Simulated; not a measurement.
# C (Fd-3m): Fe_C, q = 0, part 2 of 2

How does the lattice of C (Fd-3m) respond to Fe_C at charge 0, and which states lie at the filling edge? The model is a cell of 128 host atoms with 1 C taken out and 1 Fe put in.

Plane-wave PAW DFT, PBEsol; relaxation and single points of a defect supercell.

So far: The structure; Relaxing the atoms, PBEsol.

**3. Single point**

Level of this step: plane-wave PAW DFT, PBEsol; single point of a neutral defect supercell on the structure relaxed with PBEsol; PAW set soft_1.

Defect states can disperse in a cell of this size, so the energy is taken again at a 2×2×2 shifted mesh, on the relaxed structure. This run also reports how far each state near the gap is spread, and the spin density at the nuclei.

The sampling is now a 2×2×2 shifted mesh.

q0_M2.point/input.yaml

```yaml
crystal:
  checkpoint: "../q0_M2.relax.run"
  host: checkpoint
basis:
  ecutwfc: 420
  xc_grid: 2
hamiltonian:
  xc: pbesol
  pseudopotentials: { kind: paw, paw: { folder: soft_1 }, xc_functional: pbe }
kpoints:
  mp_grid: { grid: [2, 2, 2], shift: [0.5, 0.5, 0.5] }
magnetization:
  spin_polarized: true
  initial_magnetization: 2
  spin_locking: { lock_magnetization: hard }
scf:
  occupations: { method: fermi_dirac, width: 0.01 }
  max_iter: 80
output:
  forces: true
  eigenvalues: true
  charged_corrections:
    epsilon: 5.87
    static_epsilon: 5.87
    defect_position: [0.5, 0.5, 0.5]
  eigenstates: { localisation: true }
  populations: true
  efg: {}
  band_densities: [{ bands: [v1, v1] }, { bands: [c1, c1] }]
  write_density: true
  write_potential: true
  volumetric_format: npy
checkpoint:
  read: "../q0_M2.relax.run"
  write: "../q0_M2.point.run"
  compress: false
  write_wavefunctions: false
  write_every: 100000
```

On the command line:

```sh
$ dft run input.yaml --threads 4 --pin off --max-ram 7536MiB --backend cpu --events-out ev --progress --plain --runs-dir out
```

Numbers of over 12 decimals in the logs are rounded to 6 here.

Output:

```text
[...]
crystal.checkpoint: the structure is that of <dir>, a `relax` run, at its step 13: its result, under pbesol at a charge of 0 e; 128 atoms read, 0 with a starting moment; crystal.structure_sha256 for this input is
[...]
Crystal: 128 atoms, lattice volume = 718.100 Å³
Basis set: ecut = 420 eV, 14163 PW (Γ), exchange–correlation on 144×144×144 points (8 copies of the dense FFT grid, shifted against one another)
Bands: 391, of which v1, the nominal top of the filled ones, is band 262 counted from 1 (261 counted from 0)
Symmetry: 1 space group operations
[...]
k-points: 4 of 8 (time reversal used)
[...]
Starting moments: Σ|m| = 2 μB on 128 of 128 sites; this step starts from the density that it was given
[...]
SCF iter  13: F=-35767.667541 eV  HF=-35767.667541 eV  |F-HF|=7.06e-9  |Δ(HF+E_count)|=   1.89e-8  Δρ=1.74e-6 (↑2.42e-7 ↓1.74e-6)  dr2=1.20e-8  dr2_m=4.92e-9  M=2.000 μB ∫|m|=2.186 μB  ethr=1.91e-11  ⟨swp⟩=6.0  Hψ=14258  notcnv=0
SCF 1 converged in 13 iterations: F = -35767.667541 eV  dr2 = 1.20e-8
[...]
SCF converged after 13 iterations
Stability checked in part: among states of this total moment the steps that led to this state did not find it unstable. No probe was made; neither looks for a lower state of another moment (fixed_total_moment; see scf.lower_state_search)
Magnetization: 2.0000 μB (263.0000 up, 261.0000 down)
Absolute magnetization: 2.1881 μB (∫|ρ↑−ρ↓|, with the PAW one-centre terms)
[...]
Per-site moments (μB) at R_I (Å): [(-7.991738068835163e-6, 0.634352), (6.046914287235232e-5, 0.634193), (3.680411636153015e-5, 0.634084), [... 125 left out ...]
Free energy (F): -35767.667541 eV
[...]
Internal energy: -35767.662877 eV  (E = F + TS)
E sigma→0 (E₀):  -35767.665209 eV
Entropy (-TS):   -0.004664 eV (-0.036 meV/atom)
Fermi energy:    15.164529 (↑ 16.089157, ↓ 14.439302) eV
[...]
--- Forces (eV/Å), atoms counted from 1 ---
  atom   1  C      0.03534984     0.03552845     0.03450388
  atom   2  C     -0.03436553    -0.03410589    -0.03161552
  [... 50 atoms left out ...]
  atom  53  C      0.01193395     0.02501217     0.03300293
  atom  54  C     -0.08728073     0.13218983     0.10774930
  atom  55  C      0.13807703    -0.12006851    -0.08860775
  [... 21 atoms left out ...]
  atom  77  C      0.01441931     0.02659964     0.01681603
  atom  78  C      0.13967920    -0.10843908     0.09863417
  atom  79  C     -0.10876038     0.12603213    -0.07105163
  [... 4 atoms left out ...]
  atom  84  C     -0.03004401    -0.04897961     0.07211819
  atom  85  Fe     0.12035234     0.16892341    -0.03322475
  atom  86  C     -0.12657843    -0.15587884    -0.37517591
  [... 28 atoms left out ...]
  atom 115  C     -0.07398642    -0.14557914     0.12668601
  [... 13 atoms left out ...]
  max |Σ_I F_I| component: 3.10e-5 eV/Å
--- PAW observables at the nuclei: V_zz in 10²¹ V/m², potentials from the cell's mean, atoms counted from 1 ---
  [... 104 lines on atoms farther from the defect left out ...]
  atom  53  C  V_zz =    -0.236258   η = 0.4892   by run symmetry: allowed
            electrostatic potential = -419.485440 V   contact ρ = 860.067353 e/Å³   contact ρ_s (e/Å³): all electrons +0.127492, valence +0.142628
  atom  54  C  V_zz =    -1.337790   η = 0.1488   by run symmetry: allowed
[...]
atom  55  C  V_zz =    +0.183880   η = 0.9385   by run symmetry: allowed
[...]
atom  77  C  V_zz =    -0.221932   η = 0.5513   by run symmetry: allowed
[...]
atom  78  C  V_zz =    -1.333747   η = 0.1351   by run symmetry: allowed
[...]
atom  79  C  V_zz =    -0.187452   η = 0.9466   by run symmetry: allowed
[...]
atom  84  C  V_zz =    -3.077512   η = 0.2664   by run symmetry: allowed
[...]
atom  85  Fe V_zz =   +14.175025   η = 0.7176   by run symmetry: allowed
[...]
atom  86  C  V_zz =    -3.334239   η = 0.2056   by run symmetry: allowed
[...]
atom 115  C  V_zz =    +0.187149   η = 0.1968   by run symmetry: allowed
[...]
--- Band table (eV; the first three rows and the last of 8) ---
[...]
[... further k-points left out ...]
--- Löwdin populations: 128 sites ---
  site symbol       q [e]    m [muB]
     0      C      3.9872    -0.0000
     1      C      3.9871     0.0001
  [... 50 atoms left out ...]
    52      C      3.9880     0.0197
    53      C      4.1119    -0.0468
    54      C      3.9898     0.0205
  [... 21 atoms left out ...]
    76      C      3.9880     0.0204
    77      C      4.1126    -0.0470
    78      C      3.9896     0.0198
  [... 4 atoms left out ...]
    83      C      4.1938     0.1351
    84     Fe     15.1839     1.4524
    85      C      4.2105     0.1779
  [... 28 atoms left out ...]
   114      C      4.0028     0.0138
  [... 13 atoms left out ...]
  spilling = 0.003357 (of n_electrons = 524.000000)
--- Band densities, each state counted as filled ---
  window                                       electrons  max residual (eV)  cut levels
  bands: [v1, v1]                    1.000000 + 1.000000             4.8e-5           0
  bands: [c1, c1]                    1.000000 + 1.000000             4.0e-5           0
```

It took 5.7 min on 4 threads of Intel Xeon Platinum 8259CL at 2.50GHz (Skylake/Cascade Lake), shared host; peak memory 5.8 GiB.

Reading the cycles: dr2 is the Hartree energy of the density residual (eV), the measure of convergence; HF is the Harris–Foulkes estimate of the energy, which meets the free energy F at convergence.

Under PBEsol at a 2×2×2 shifted mesh the largest force component on this structure is 0.38 eV/Å, so it isn't at rest in these settings.

States next to the filling edge at the first k-point, on the run's own zero (eigenstates.tsv). The participation number counts the atoms that a state is spread over, of 128; bands count from 0.

```tsv
spin	band	energy (eV)	occupation	participation	largest share on	share
down	256	12.640	1.00	29.9	Fe85	0.15
down	257	13.048	1.00	40.4	Fe85	0.13
down	258	13.402	1.00	104.0	Fe85	0.05
down	259	13.412	1.00	115.5	Fe85	0.03
down	260	14.342	1.00	1.7	Fe85	0.77
down	261	14.438	0.52	1.7	Fe85	0.76
down	262	16.708	0.00	5.3	Fe85	0.40
down	263	16.997	0.00	5.7	Fe85	0.38
down	264	17.036	0.00	6.3	Fe85	0.36
down	265	18.259	0.00	120.5	C83	0.01
down	266	18.286	0.00	117.8	C125	0.01
up	257	12.801	1.00	2.4	Fe85	0.65
up	258	12.916	1.00	103.7	Fe85	0.05
up	259	13.297	1.00	7.3	Fe85	0.36
up	260	13.382	1.00	117.2	Fe85	0.03
up	261	13.430	1.00	5.7	Fe85	0.42
up	262	15.886	1.00	6.1	Fe85	0.34
up	263	16.607	0.00	7.2	Fe85	0.33
up	264	16.640	0.00	6.1	Fe85	0.35
up	265	18.250	0.00	120.3	C83	0.01
up	266	18.279	0.00	118.7	C103	0.01
up	267	18.302	0.00	116.8	C43	0.02
```

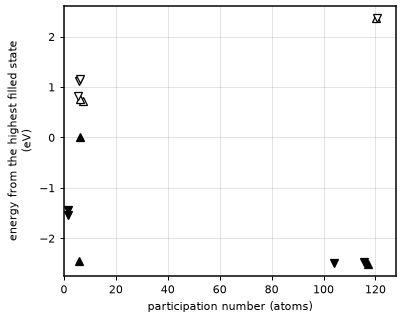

States next to the filling edge at the first k-point: energy against spread. Filled marks are occupied, open marks empty; triangles up and down are the spins.

Löwdin populations of the atoms near the centre, and their excess over far atoms of the same element, which can also hold differences between inequivalent host sites (the log counts sites from 0):

```tsv
atom	distance from the centre (Å)	electrons	excess
Fe85	0.13	15.184	-
C78	1.69	4.113	0.125
C54	1.70	4.112	0.125
C84	1.78	4.194	0.207
C86	1.82	4.211	0.223
C79	2.53	3.990	0.002
C77	2.53	3.988	0.001
C55	2.53	3.990	0.003
```

The largest moments in the atoms' spheres: Fe85 1.18, C86 0.06, C84 0.04, C78 -0.02, C54 -0.02, C88 0.01 μB.

Contact couplings A = (2/3) μ0 ge μB gN μN ρs / (2S h), for each element's most abundant magnetic isotope:

```tsv
atom	isotope	distance from the centre (Å)	contact spin density (e/Å³)	A (MHz)
C88	13C	3.92	0.162	13.5
C78	13C	1.69	-0.144	-12.0
C54	13C	1.70	-0.144	-12.0
C82	13C	3.91	0.136	11.4
C77	13C	2.53	0.131	10.9
C53	13C	2.54	0.127	10.6
C55	13C	2.53	0.126	10.5
C79	13C	2.53	0.121	10.1
Fe85	57Fe	0.13	-0.637	-6.8
C115	13C	2.53	0.0762	6.3
```

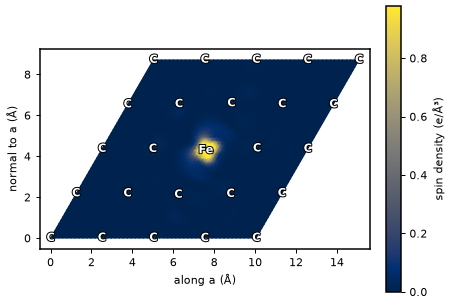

Spin density in the ac plane at fractional y = 0.500, through the centre, with atoms of C and Fe within 0.45 Å of it.

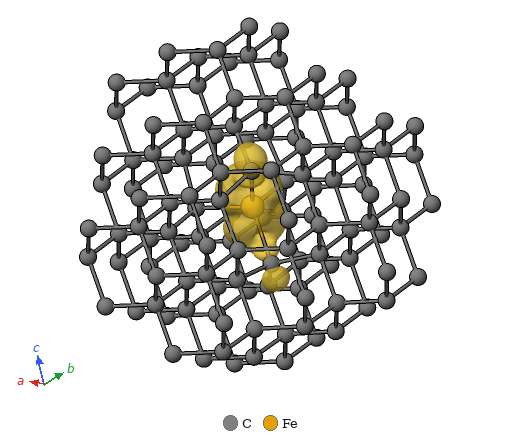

Surface of spin density = 0.045 e/Å³, which holds about 70 % of the integral of its size. Atoms within 5.5 Å of the centre are drawn.

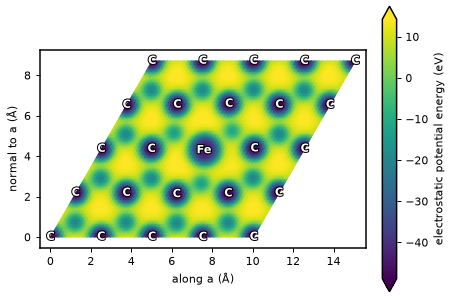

Electrostatic potential energy in the ac plane at fractional y = 0.500, through the centre, with atoms of C and Fe within 0.45 Å of it. With pseudopotentials it is smooth inside the atoms' cores, unlike the true potential.

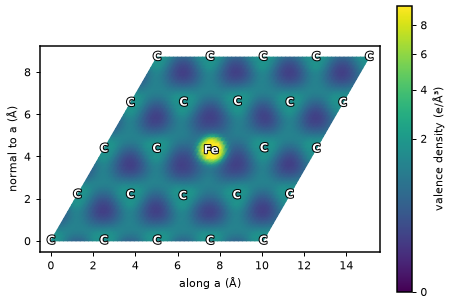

Valence density in the ac plane at fractional y = 0.500, through the centre, with atoms of C and Fe within 0.45 Å of it. It is the smooth field of the valence electrons, not physical close to the nuclei. The colour scale is stretched toward low values.

From the caveats of place-levels on the PBEsol run of this state at a 2×2×2 shifted mesh, each cut to its opening words:

- charge 0 (2 μB): its moments are held at its close (magnetization.spin_locking), by a field of 0.725 eV a Bohr magneton, and its energy and levels are of the state that this [...]

**4. Outcome**

* charge: 0
* total moment: 2.00 μB, locked in the input
* energy over the lowest state of this charge, uncorrected: 1.94 eV
* energy gained in the first finished relaxation of this state as set up: 12.08 eV, from the randomly displaced start
* largest displacement from the ideal sites: 0.28 Å
* neighbours of Fe85: C 1.73, C 1.74, C 1.77, C 1.77, C 2.45, C 2.45, C 2.45, C 2.46 Å
* move of Fe85 off its site: 0.13 Å
* states at the filling edge: filled in part
* largest moment in an atom's sphere: 1.18 μB on Fe85

**Reading.** At charge 0 the cell relaxes by 12.08 eV from its start (a figure that depends in part on that start) in its first finished relaxation; after the last one (PBEsol) atoms stand up to 0.28 Å from the ideal sites. place-levels (PBEsol) holds charge 0 at 0 μB (lowest) and 2 μB (1.94 eV over the lowest), and puts (+1/0) at 0.00 eV (with band filling) and (0/−1) at 3.56 eV above the valence top, with a gap of 4.02 eV. Another run of this charge, with another spin or start, lies 1.94 eV lower under PBEsol at a 2×2×2 shifted mesh, so this is not the ground state. The energy fell by 12.080 eV from the randomly displaced start; against the sites as typed, C86 ends farthest off, by 0.28 Å, once the mean shift is taken out. Under PBEsol at a 2×2×2 shifted mesh, some levels at the filling edge are filled in part, under a smearing of 0.01 eV. Keep in mind: PBEsol makes the gap too small and tends to spread out bound carriers; force components of up to 0.38 eV/Å remain in a run at the final settings.

[Logs are printed without paths, hosts, clocks, repeated set-up lines and the standing remarks that a program may print on its own settings, such as how far it seeks lower states.]

[Hosts, paths, dates, database ids (printed as entryN), source tags and the programs' standing remarks are cut or masked in the printed files.]

[A defect's name tells the site on which it was built; relaxed atoms can leave that site.]

[For some hosts the program warned that the k-mesh of the response run may be too coarse for force constants and the static dielectric constant; such warnings are not shown here.]
